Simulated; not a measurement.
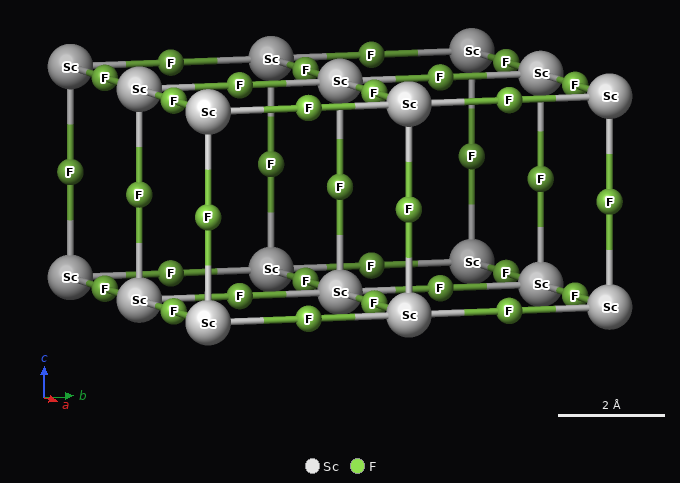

Fig. 1: The input geometry (ball-and-stick view of the cell of the calculation, repeated 2 × 2 × 1, seen slightly off an axis). An atom can appear more than once, as a periodic image.

**ScF$_{3}$: elastic-constant calculation (part 1 of 2)**

ScF$_{3}$ (4 atoms in the cell), computed with DFT, PBEsol, all-electron LAPW, scalar-relativistic; elastic constants from stresses of strained cells, no spin polarisation.

The structure derives from an entry of the Crystallography Open Database.

## The program's output
```
LAPW: plane waves up to 10.700 Å⁻¹, error target 5.0e-4 eV per atom; small_component_spin mean_spin; F in spheres of 0.936 Å, 9 of its electrons in bands, Dirac shells []; Sc in spheres of 1.014 Å, 19 of its electrons in bands, Dirac shells [] (how accurate: hamiltonian.pseudopotentials.lapw.basis_error, Limitations)
Engine: dft, aarch64-unknown-linux-gnu
Pseudopotentials: kind: all_electron
Pseudopotential: Sc, LAPW, valence charge 19, lapw/all_electron/scalar/gaussian/Sc, Koelling and Harmon's equation, gaussian nucleus
Pseudopotential: F, LAPW, valence charge 9, lapw/all_electron/scalar/gaussian/F, Koelling and Harmon's equation, gaussian nucleus
Functional definition: PBEsol
  exchange = pbesol_x
  correlation = pbesol_c
davidson cushion auto → on  (no smearing: the cushion is to keep the highest requested band from converging to the state above it; pin scf.eigensolver.cushion to override)
Crystal: 4 atoms, lattice volume = 64.987 Å³
Basis set: ecut = 436.1703914188643 eV, 1357 PW (Γ), exchange–correlation at level 2
Bands: 28, of which v1, the nominal top of the filled ones, is band 23 counted from 1 (22 counted from 0)
Symmetry: 12 space group operations
Space group: R-3m (ITA 166), of the structure as read, at distance tolerance 4.0e-5 Å
k-points: 32 of 216
Non-local potential: Sc, projectors of the file, none
Non-local potential: F, projectors of the file, none
Initial density: superposition of atomic densities (chi_scale 0.1, normalization cell, long waves kept (reshape's long-wave potential 0.02 eV rms))
Initial wavefunctions: plane waves of lowest kinetic energy (no species holds an atomic orbital)
Functional: x = pbesol(κ = 0.804, μ = 0.12345679012345678), c = pbesol(β = 0.046)
iter 1 solved again at ethr=7.99e-3 eV; its pass at ethr=1.00e-1 eV (dr2=3.68e0 eV) is discarded
SCF iter   1: F=—  HF=-28913.604881 eV  |F-HF|=—  |Δ(HF+E_count)|=         —  Δρ=7.15e-2  dr2=3.67e0  ethr=7.99e-3  ⟨swp⟩=2.1  Hψ=5910  notcnv=0
preconditioner: auto → Resta (q_TF=auto, 2.576 Å⁻¹)  ε∞=2.7  [insulator: Δε(μ)=9.446 eV  Ē_g=19.616 eV  n_scr=18 (ndim 8)  ℏωp=25.2 eV  f_vac=0.255  ε∞_Penn≈2.7]
iter 2 solved again at ethr=2.41e-4 eV; its pass at ethr=7.98e-3 eV (dr2=1.11e-1 eV) is discarded
SCF iter   2: F=—  HF=-28911.427350 eV  |F-HF|=—  |Δ(HF+E_count)|=    2.18e0  Δρ=1.37e-2  dr2=1.11e-1  ethr=2.41e-4  ⟨swp⟩=2.0  Hψ=5028  notcnv=0
SCF iter   3: F=—  HF=-28911.217167 eV  |F-HF|=—  |Δ(HF+E_count)|=   2.10e-1  Δρ=1.71e-2  dr2=2.43e-1  ethr=2.41e-4  ⟨swp⟩=3.0  Hψ=3319  notcnv=0
SCF iter   4: F=—  HF=-28911.235004 eV  |F-HF|=—  |Δ(HF+E_count)|=         —  Δρ=3.62e-3  dr2=1.37e-2  ethr=2.41e-4  ⟨swp⟩=3.1  Hψ=2987  notcnv=0  defer=1
the basis was enlarged: its passes take 99.7 KiB over the memory plan, 2 of 2 planned eigensolver slots
SCF iter   5: F=—  HF=-28911.233268 eV  |F-HF|=—  |Δ(HF+E_count)|=   1.74e-3  Δρ=8.80e-4  dr2=8.56e-4  ethr=2.97e-5  ⟨swp⟩=3.0  Hψ=3040  notcnv=0
SCF iter   6: F=—  HF=-28911.234622 eV  |F-HF|=—  |Δ(HF+E_count)|=   1.35e-3  Δρ=5.02e-4  dr2=2.99e-4  ethr=1.86e-6  ⟨swp⟩=3.2  Hψ=3121  notcnv=0
SCF iter   7: F=—  HF=-28911.235208 eV  |F-HF|=—  |Δ(HF+E_count)|=   5.86e-4  Δρ=9.14e-5  dr2=1.15e-5  ethr=6.51e-7  ⟨swp⟩=3.2  Hψ=3056  notcnv=0
SCF iter   8: F=—  HF=-28911.235263 eV  |F-HF|=—  |Δ(HF+E_count)|=   5.47e-5  Δρ=2.72e-5  dr2=6.43e-7  ethr=2.51e-8  ⟨swp⟩=3.2  Hψ=3233  notcnv=0
SCF iter   9: F=—  HF=-28911.235264 eV  |F-HF|=—  |Δ(HF+E_count)|=   1.67e-6  Δρ=2.70e-6  dr2=6.15e-9  ethr=1.40e-9  ⟨swp⟩=3.3  Hψ=3171  notcnv=0
SCF iter  10: F=—  HF=-28911.235264 eV  |F-HF|=—  |Δ(HF+E_count)|=   5.69e-8  Δρ=5.54e-7  dr2=3.16e-10  ethr=1.51e-11 (applied; sched 1.34e-11)  ⟨swp⟩=3.3  Hψ=3252  notcnv=0
SCF iter  11: F=—  HF=-28911.235264 eV  |F-HF|=—  |Δ(HF+E_count)|=  9.97e-10  Δρ=8.64e-8  dr2=4.75e-12  ethr=1.36e-11 (applied; sched 1.00e-12)  ⟨swp⟩=3.0  Hψ=2936  notcnv=0
SCF iter  12: F=—  HF=-28911.235264 eV  |F-HF|=—  |Δ(HF+E_count)|=  3.64e-12  Δρ=2.25e-8  dr2=3.35e-13  ethr=1.30e-11 (applied; sched 1.00e-12)  ⟨swp⟩=2.0  Hψ=2880  notcnv=0
SCF iter  13: F=-28911.235264 eV  HF=-28911.235264 eV  |F-HF|=7.28e-12  |Δ(HF+E_count)|=  8.37e-11  Δρ=3.08e-9  dr2=6.96e-15  ethr=1.30e-11 (applied; sched 1.00e-12)  ⟨swp⟩=2.0  Hψ=2880  notcnv=0
SCF 1 converged in 13 iterations: F = -28911.235264 eV  dr2 = 6.96e-15
Crystal: 4 atoms, lattice volume = 64.662 Å³
Basis set: ecut = 437.63037769377587 eV, 1357 PW (Γ), exchange–correlation at level 2
Symmetry: 4 space group operations
k-points: 68 of 216
Initial density: handed on by an earlier stage of this run
Initial wavefunctions: plane waves of lowest kinetic energy (no species holds an atomic orbital; no wavefunctions were taken with the density)
iter 1 solved again at ethr=2.07e-7 eV; its pass at ethr=1.00e-1 eV (dr2=9.54e-5 eV) is discarded
SCF iter   1: F=—  HF=-28911.234524 eV  |F-HF|=—  |Δ(HF+E_count)|=         —  Δρ=3.26e-4  dr2=1.21e-4  ethr=2.07e-7  ⟨swp⟩=4.7  Hψ=15223  notcnv=0
preconditioner: auto → Resta (q_TF=auto, 2.578 Å⁻¹)  ε∞=3.1  [insulator: Δε(μ)=6.262 eV  Ē_g=17.624 eV  n_scr=18 (ndim 8)  ℏωp=25.3 eV  f_vac=0.355  ε∞_Penn≈3.1]
SCF iter   2: F=—  HF=-28911.234477 eV  |F-HF|=—  |Δ(HF+E_count)|=   4.68e-5  Δρ=1.44e-4  dr2=2.56e-5  ethr=2.07e-7  ⟨swp⟩=3.0  Hψ=6459  notcnv=0
SCF iter   3: F=—  HF=-28911.234476 eV  |F-HF|=—  |Δ(HF+E_count)|=   5.21e-7  Δρ=9.83e-5  dr2=1.26e-5  ethr=5.57e-8  ⟨swp⟩=2.4  Hψ=6149  notcnv=0
SCF iter   4: F=—  HF=-28911.234476 eV  |F-HF|=—  |Δ(HF+E_count)|=   5.15e-7  Δρ=3.52e-5  dr2=1.86e-6  ethr=2.73e-8  ⟨swp⟩=3.0  Hψ=6355  notcnv=0
iter 5 solved again at ethr=2.02e-10 eV; its pass at ethr=4.05e-9 eV (dr2=9.30e-8 eV) is discarded
SCF iter   5: F=—  HF=-28911.234476 eV  |F-HF|=—  |Δ(HF+E_count)|=   7.76e-7  Δρ=8.98e-6  dr2=9.30e-8  ethr=2.02e-10  ⟨swp⟩=2.0  Hψ=10757  notcnv=0
SCF iter   6: F=—  HF=-28911.234477 eV  |F-HF|=—  |Δ(HF+E_count)|=   1.29e-7  Δρ=2.74e-6  dr2=8.00e-9  ethr=2.02e-10  ⟨swp⟩=3.0  Hψ=6434  notcnv=0
SCF iter   7: F=—  HF=-28911.234477 eV  |F-HF|=—  |Δ(HF+E_count)|=   1.61e-8  Δρ=2.29e-6  dr2=3.30e-9  ethr=1.74e-11  ⟨swp⟩=3.1  Hψ=6959  notcnv=0
SCF iter   8: F=—  HF=-28911.234477 eV  |F-HF|=—  |Δ(HF+E_count)|=   3.75e-9  Δρ=2.46e-7  dr2=4.72e-11  ethr=1.41e-11 (applied; sched 7.18e-12)  ⟨swp⟩=3.0  Hψ=6484  notcnv=0
SCF iter   9: F=—  HF=-28911.234477 eV  |F-HF|=—  |Δ(HF+E_count)|=  1.60e-10  Δρ=5.24e-8  dr2=2.15e-12  ethr=1.33e-11 (applied; sched 1.00e-12)  ⟨swp⟩=2.3  Hψ=6141  notcnv=0
SCF iter  10: F=—  HF=-28911.234477 eV  |F-HF|=—  |Δ(HF+E_count)|=  1.09e-11  Δρ=1.02e-8  dr2=6.89e-14  ethr=1.30e-11 (applied; sched 1.00e-12)  ⟨swp⟩=2.0  Hψ=6120  notcnv=0
SCF iter  11: F=-28911.234477 eV  HF=-28911.234477 eV  |F-HF|=2.91e-11  |Δ(HF+E_count)|=  4.73e-11  Δρ=2.72e-9  dr2=5.23e-15  ethr=1.30e-11 (applied; sched 1.00e-12)  ⟨swp⟩=2.0  Hψ=6120  notcnv=0
SCF 2 converged in 11 iterations: F = -28911.234477 eV  dr2 = 5.23e-15
Crystal: 4 atoms, lattice volume = 65.312 Å³
Basis set: ecut = 434.7225212349685 eV, 1357 PW (Γ), exchange–correlation at level 2
iter 1 solved again at ethr=9.89e-7 eV; its pass at ethr=1.00e-1 eV (dr2=4.55e-4 eV) is discarded
SCF iter   1: F=—  HF=-28911.234540 eV  |F-HF|=—  |Δ(HF+E_count)|=         —  Δρ=3.23e-4  dr2=1.21e-4  ethr=9.89e-7  ⟨swp⟩=4.2  Hψ=14677  notcnv=0
preconditioner: auto → Resta (q_TF=auto, 2.573 Å⁻¹)  ε∞=3.1  [insulator: Δε(μ)=6.246 eV  Ē_g=17.569 eV  n_scr=18 (ndim 8)  ℏωp=25.2 eV  f_vac=0.356  ε∞_Penn≈3.1]
SCF iter   2: F=—  HF=-28911.234494 eV  |F-HF|=—  |Δ(HF+E_count)|=   4.64e-5  Δρ=1.43e-4  dr2=2.55e-5  ethr=2.64e-7  ⟨swp⟩=3.0  Hψ=6460  notcnv=0
SCF iter   3: F=—  HF=-28911.234493 eV  |F-HF|=—  |Δ(HF+E_count)|=   9.75e-7  Δρ=9.81e-5  dr2=1.28e-5  ethr=5.54e-8  ⟨swp⟩=2.4  Hψ=6151  notcnv=0
SCF iter   4: F=—  HF=-28911.234492 eV  |F-HF|=—  |Δ(HF+E_count)|=   7.55e-7  Δρ=3.49e-5  dr2=1.84e-6  ethr=2.77e-8  ⟨swp⟩=3.0  Hψ=6349  notcnv=0
iter 5 solved again at ethr=2.00e-10 eV; its pass at ethr=4.01e-9 eV (dr2=9.18e-8 eV) is discarded
SCF iter   5: F=—  HF=-28911.234493 eV  |F-HF|=—  |Δ(HF+E_count)|=   6.89e-7  Δρ=8.81e-6  dr2=9.18e-8  ethr=2.00e-10  ⟨swp⟩=2.0  Hψ=10744  notcnv=0
SCF iter   6: F=—  HF=-28911.234493 eV  |F-HF|=—  |Δ(HF+E_count)|=   1.16e-7  Δρ=3.30e-6  dr2=1.09e-8  ethr=2.00e-10  ⟨swp⟩=3.0  Hψ=6459  notcnv=0
SCF iter   7: F=—  HF=-28911.234493 eV  |F-HF|=—  |Δ(HF+E_count)|=   1.01e-8  Δρ=2.10e-6  dr2=2.92e-9  ethr=2.37e-11  ⟨swp⟩=3.0  Hψ=6813  notcnv=0
SCF iter   8: F=—  HF=-28911.234493 eV  |F-HF|=—  |Δ(HF+E_count)|=  5.46e-10  Δρ=5.92e-7  dr2=2.48e-10  ethr=1.37e-11 (applied; sched 6.35e-12)  ⟨swp⟩=3.0  Hψ=6355  notcnv=0
SCF iter   9: F=—  HF=-28911.234493 eV  |F-HF|=—  |Δ(HF+E_count)|=  3.53e-10  Δρ=9.56e-8  dr2=7.29e-12  ethr=1.31e-11 (applied; sched 1.00e-12)  ⟨swp⟩=2.3  Hψ=6143  notcnv=0
SCF iter  10: F=—  HF=-28911.234493 eV  |F-HF|=—  |Δ(HF+E_count)|=    0.00e0  Δρ=1.15e-8  dr2=1.06e-13  ethr=1.31e-11 (applied; sched 1.00e-12)  ⟨swp⟩=2.0  Hψ=6122  notcnv=0
SCF iter  11: F=-28911.234493 eV  HF=-28911.234493 eV  |F-HF|=7.28e-12  |Δ(HF+E_count)|=  1.09e-11  Δρ=2.64e-9  dr2=5.15e-15  ethr=1.30e-11 (applied; sched 1.00e-12)  ⟨swp⟩=2.0  Hψ=6120  notcnv=0
SCF 3 converged in 11 iterations: F = -28911.234493 eV  dr2 = 5.15e-15
iter 1 solved again at ethr=1.94e-7 eV; its pass at ethr=1.00e-1 eV (dr2=8.93e-5 eV) is discarded
SCF iter   1: F=—  HF=-28911.234740 eV  |F-HF|=—  |Δ(HF+E_count)|=         —  Δρ=3.11e-4  dr2=1.15e-4  ethr=1.94e-7  ⟨swp⟩=4.9  Hψ=7228  notcnv=0
preconditioner: auto → Resta (q_TF=auto, 2.578 Å⁻¹)  ε∞=3.1  [insulator: Δε(μ)=6.267 eV  Ē_g=17.624 eV  n_scr=18 (ndim 8)  ℏωp=25.3 eV  f_vac=0.355  ε∞_Penn≈3.1]
SCF iter   2: F=—  HF=-28911.234696 eV  |F-HF|=—  |Δ(HF+E_count)|=   4.41e-5  Δρ=1.32e-4  dr2=2.10e-5  ethr=1.94e-7  ⟨swp⟩=3.0  Hψ=3039  notcnv=0
SCF iter   3: F=—  HF=-28911.234697 eV  |F-HF|=—  |Δ(HF+E_count)|=   4.17e-7  Δρ=9.19e-5  dr2=1.13e-5  ethr=4.57e-8  ⟨swp⟩=2.1  Hψ=2885  notcnv=0
SCF iter   4: F=—  HF=-28911.234696 eV  |F-HF|=—  |Δ(HF+E_count)|=   4.40e-7  Δρ=3.37e-5  dr2=1.64e-6  ethr=2.45e-8  ⟨swp⟩=3.0  Hψ=2997  notcnv=0
iter 5 solved again at ethr=1.76e-10 eV; its pass at ethr=3.55e-9 eV (dr2=8.11e-8 eV) is discarded
SCF iter   5: F=—  HF=-28911.234697 eV  |F-HF|=—  |Δ(HF+E_count)|=   6.56e-7  Δρ=8.44e-6  dr2=8.12e-8  ethr=1.76e-10  ⟨swp⟩=2.0  Hψ=5079  notcnv=0
SCF iter   6: F=—  HF=-28911.234697 eV  |F-HF|=—  |Δ(HF+E_count)|=   1.02e-7  Δρ=2.04e-6  dr2=4.51e-9  ethr=1.76e-10  ⟨swp⟩=3.0  Hψ=3047  notcnv=0
SCF iter   7: F=—  HF=-28911.234697 eV  |F-HF|=—  |Δ(HF+E_count)|=   8.67e-9  Δρ=2.97e-7  dr2=8.59e-11  ethr=1.44e-11 (applied; sched 9.81e-12)  ⟨swp⟩=3.1  Hψ=3145  notcnv=0
SCF iter   8: F=—  HF=-28911.234697 eV  |F-HF|=—  |Δ(HF+E_count)|=  3.93e-10  Δρ=7.49e-8  dr2=4.69e-12  ethr=1.31e-11 (applied; sched 1.00e-12)  ⟨swp⟩=2.3  Hψ=2890  notcnv=0
SCF iter   9: F=—  HF=-28911.234697 eV  |F-HF|=—  |Δ(HF+E_count)|=  1.46e-11  Δρ=1.06e-8  dr2=7.84e-14  ethr=1.31e-11 (applied; sched 1.00e-12)  ⟨swp⟩=2.1  Hψ=2882  notcnv=0
SCF iter  10: F=-28911.234697 eV  HF=-28911.234697 eV  |F-HF|=2.91e-11  |Δ(HF+E_count)|=  1.46e-11  Δρ=2.42e-9  dr2=4.45e-15  ethr=1.30e-11 (applied; sched 1.00e-12)  ⟨swp⟩=2.0  Hψ=2880  notcnv=0
SCF 4 converged in 10 iterations: F = -28911.234697 eV  dr2 = 4.45e-15
iter 1 solved again at ethr=9.89e-7 eV; its pass at ethr=1.00e-1 eV (dr2=4.55e-4 eV) is discarded
SCF iter   1: F=—  HF=-28911.234648 eV  |F-HF|=—  |Δ(HF+E_count)|=         —  Δρ=3.09e-4  dr2=1.15e-4  ethr=9.89e-7  ⟨swp⟩=4.2  Hψ=6902  notcnv=0
preconditioner: auto → Resta (q_TF=auto, 2.573 Å⁻¹)  ε∞=3.1  [insulator: Δε(μ)=6.254 eV  Ē_g=17.568 eV  n_scr=18 (ndim 8)  ℏωp=25.2 eV  f_vac=0.356  ε∞_Penn≈3.1]
SCF iter   2: F=—  HF=-28911.234604 eV  |F-HF|=—  |Δ(HF+E_count)|=   4.39e-5  Δρ=1.31e-4  dr2=2.08e-5  ethr=2.50e-7  ⟨swp⟩=3.0  Hψ=3041  notcnv=0  defer=1
SCF iter   3: F=—  HF=-28911.234604 eV  |F-HF|=—  |Δ(HF+E_count)|=   6.27e-9  Δρ=9.17e-5  dr2=1.13e-5  ethr=4.53e-8  ⟨swp⟩=2.1  Hψ=2885  notcnv=0  defer=1
SCF iter   4: F=—  HF=-28911.234603 eV  |F-HF|=—  |Δ(HF+E_count)|=   7.53e-7  Δρ=3.38e-5  dr2=1.66e-6  ethr=2.47e-8  ⟨swp⟩=3.0  Hψ=2993  notcnv=0
iter 5 solved again at ethr=1.76e-10 eV; its pass at ethr=3.60e-9 eV (dr2=8.09e-8 eV) is discarded
SCF iter   5: F=—  HF=-28911.234604 eV  |F-HF|=—  |Δ(HF+E_count)|=   6.00e-7  Δρ=8.38e-6  dr2=8.10e-8  ethr=1.76e-10  ⟨swp⟩=2.0  Hψ=5068  notcnv=0
SCF iter   6: F=—  HF=-28911.234604 eV  |F-HF|=—  |Δ(HF+E_count)|=   8.89e-8  Δρ=2.02e-6  dr2=4.45e-9  ethr=1.76e-10  ⟨swp⟩=3.0  Hψ=3040  notcnv=0
SCF iter   7: F=—  HF=-28911.234604 eV  |F-HF|=—  |Δ(HF+E_count)|=   7.88e-9  Δρ=2.94e-7  dr2=8.67e-11  ethr=1.44e-11 (applied; sched 9.68e-12)  ⟨swp⟩=3.0  Hψ=3139  notcnv=0
SCF iter   8: F=—  HF=-28911.234604 eV  |F-HF|=—  |Δ(HF+E_count)|=  2.55e-10  Δρ=7.40e-8  dr2=4.69e-12  ethr=1.31e-11 (applied; sched 1.00e-12)  ⟨swp⟩=2.2  Hψ=2887  notcnv=0
SCF iter   9: F=—  HF=-28911.234604 eV  |F-HF|=—  |Δ(HF+E_count)|=  5.46e-11  Δρ=1.10e-8  dr2=8.75e-14  ethr=1.31e-11 (applied; sched 1.00e-12)  ⟨swp⟩=2.0  Hψ=2881  notcnv=0
SCF iter  10: F=-28911.234604 eV  HF=-28911.234604 eV  |F-HF|=2.91e-11  |Δ(HF+E_count)|=  5.82e-11  Δρ=2.33e-9  dr2=4.33e-15  ethr=1.30e-11 (applied; sched 1.00e-12)  ⟨swp⟩=2.0  Hψ=2880  notcnv=0
SCF 5 converged in 10 iterations: F = -28911.234604 eV  dr2 = 4.33e-15
Basis set: ecut = 436.1722088049608 eV, 1357 PW (Γ), exchange–correlation at level 2
iter 1 solved again at ethr=3.80e-7 eV; its pass at ethr=1.00e-1 eV (dr2=1.75e-4 eV) is discarded
```

Time and hardware: the PBEsol elastic-constant run behind this (4 atoms in its input) took 2.7 min of wall time on 2 threads of Arm Neoverse V2, with a peak memory of 0.75 GiB. Command: `dft run input.yaml --threads 2 --pin off --max-ram 5120MiB --backend cpu --events-out ev --progress --plain --runs-dir out`. The host was shared, and the program was a development build.
